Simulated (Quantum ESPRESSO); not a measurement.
# SiC (Moissanite 3C): gap against volume, fitted and tested on a withheld row

System: SiC (Moissanite 3C), 1 Si and 1 C in the cell, space group F-43m. From the study “SiC (Moissanite 3C): band edges against volume”.

Method: DFT PBE, scalar-relativistic, plane waves, PseudoDojo norm-conserving pseudopotentials, table sr-pbe-0.4.1-standard (Quantum ESPRESSO 7.5). Settings shared by all rows: cutoff 82 Ry, 8×8×8 k-mesh, Gaussian occupations, smearing width 0.001 Ry, 12 bands. A parabola through the 5 volumes nearest rest with the conduction minimum at X gives dE_g/dlnV = 0.88 eV at V/V0 = 1, and the pressures give a bulk modulus of 212 GPa there, so the gap moves by -4 meV/GPa. Semilocal functionals usually give gaps that are too small, and light masses that are too light along with them. Without spin–orbit coupling the valence top is threefold; the coupling would split off one band and change the heavy-hole masses.

Each row is one run; the cell is scaled evenly and the fractional positions agree within 0.0002.

Results; the value marked ? is withheld (times on 4 MPI ranks of Intel Xeon 6975P-C (Granite Rapids), shared host):

| volume (Å³/atom) | gap (eV) | time |
| --- | --- | --- |
| 9.2393 | 1.2516 | 7.2 s |
| 9.5543 | ? | 6.1 s |
| 9.8693 | 1.3180 | 6.4 s |
| 10.079 | 1.3379 | 6.8 s |
| 10.289 | 1.3570 | 5.9 s |
| 10.499 | 1.3750 | 7 s |
| 10.709 | 1.3921 | 6.4 s |
| 10.919 | 1.4082 | 7.4 s |
| 11.129 | 1.4236 | 7.5 s |

**Question.** Fit the rows given and predict the gap at volume = 9.5543 Å³/atom.

**Law.** While the same band edges bound the gap, it moves smoothly with the deformation; a parabola in u = ln(V/10.289) holds the slope and its change. In symbols, E_g = c0 + c1 u + c2 u², with gap in eV.

**Fit.** Least squares on 8 rows gives c0 = 1.35694, c1 = 0.904473 and c2 = -0.694874.

| volume (Å³/atom) | u | computed | fit | computed − fit |
| --- | --- | --- | --- | --- |
| 9.2393 | -0.10761 | 1.2516 | 1.25156 | 0.00004 |
| 9.8693 | -0.041646 | 1.3180 | 1.31807 | -0.00007 |
| 10.079 | -0.020621 | 1.3379 | 1.33799 | -0.00009 |
| 10.289 | 0 | 1.3570 | 1.35694 | 0.00006 |
| 10.499 | 0.020205 | 1.3750 | 1.37493 | 0.00007 |
| 10.709 | 0.040009 | 1.3921 | 1.39201 | 0.00009 |
| 10.919 | 0.059429 | 1.4082 | 1.40824 | -0.00004 |
| 11.129 | 0.078479 | 1.4236 | 1.42364 | -0.00004 |

The slope at u = 0 is 0.904 eV per unit of ln V, the volume deformation potential of the gap.

**Prediction.** At volume = 9.5543 Å³/atom, u = -0.074084, so the law predicts 1.28612 eV. The computed value is 1.2861 eV, within one unit of its last digit of the prediction. The row lies between fitted rows, so this is an interpolation. The miss is of the size of the rounding of the printed values.

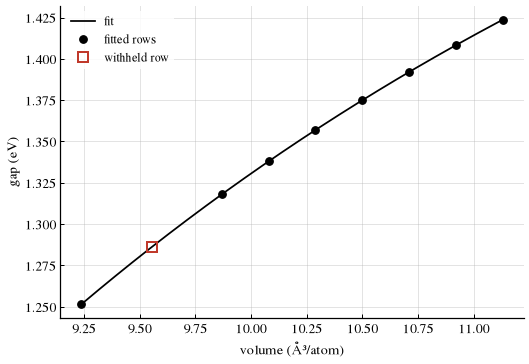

The rows, the fitted law and the withheld row.

[Hosts, paths, dates, database ids (printed as entryN), source tags and the programs' standing remarks are cut or masked in the printed files.]
